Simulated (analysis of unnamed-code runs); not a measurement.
# Charge states of V_F in KPF₆

An F vacancy (V_F) in KPF₆ (R3̄), in a supercell of 64 atoms. The total energies were computed with PBEsol in Quantum ESPRESSO. Formation energies are given with chemical potentials of the pure elements. For F this is the F-rich limit, where the defect costs the most; other conditions shift all charge states alike. Each straight piece belongs to one charge state, whose charge is the slope; dots mark the transition levels.

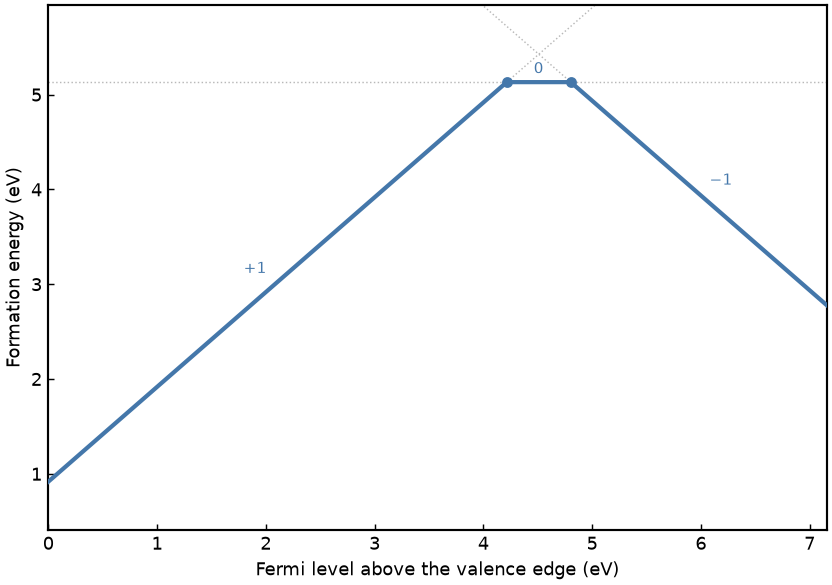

As the Fermi level rises through the gap, the lowest state goes +1 → 0 → −1. The transition levels are ε(+1/0) = 4.22 eV and ε(0/−1) = 4.80 eV above the valence edge.

| charge state | formation energy at the valence edge (eV) | at the conduction edge (eV) |
| --- | --- | --- |
| +1 | 0.92 | 8.07 |
| 0 | 5.13 | 5.13 |
| −1 | 9.94 | 2.78 |

Charge states from +1 to −1 were run. Charged states carry corrections for the periodic images and the potential's zero, of up to 0.39 eV. PBEsol gives a gap of 7.16 eV, probably less than the measured one, and it can misplace deep levels by an eV or more. Whether KPF₆ takes this structure at room conditions isn't tested here.

Measured cost of this study's runs, whether or not they are used above, on shared hosts:

| program | run | level | formula | atoms | charge | k-mesh | cutoff | hardware | wall time |
| --- | --- | --- | --- | --- | --- | --- | --- | --- | --- |
| unnamed code | SCF | PBEsol | KPF6 | 64 | 0 | 1×1×1 | 420 eV | 2 threads of Arm Neoverse V1 | 18 s |
| unnamed code | relaxation of atoms | PBEsol | K8P8F47 | 63 | -1 | 1×1×1 | 420 eV | 2 threads of Arm Neoverse V1 | 4.7 min |
| unnamed code | relaxation of atoms | PBEsol, spin-polarised | K8P8F47 | 63 | 0 | 1×1×1 | 420 eV | 2 threads of Arm Neoverse V1 | 5.6 min |
| unnamed code | relaxation of atoms | PBEsol | K8P8F47 | 63 | +1 | 1×1×1 | 420 eV | 2 threads of Arm Neoverse V1 | 5.8 min |
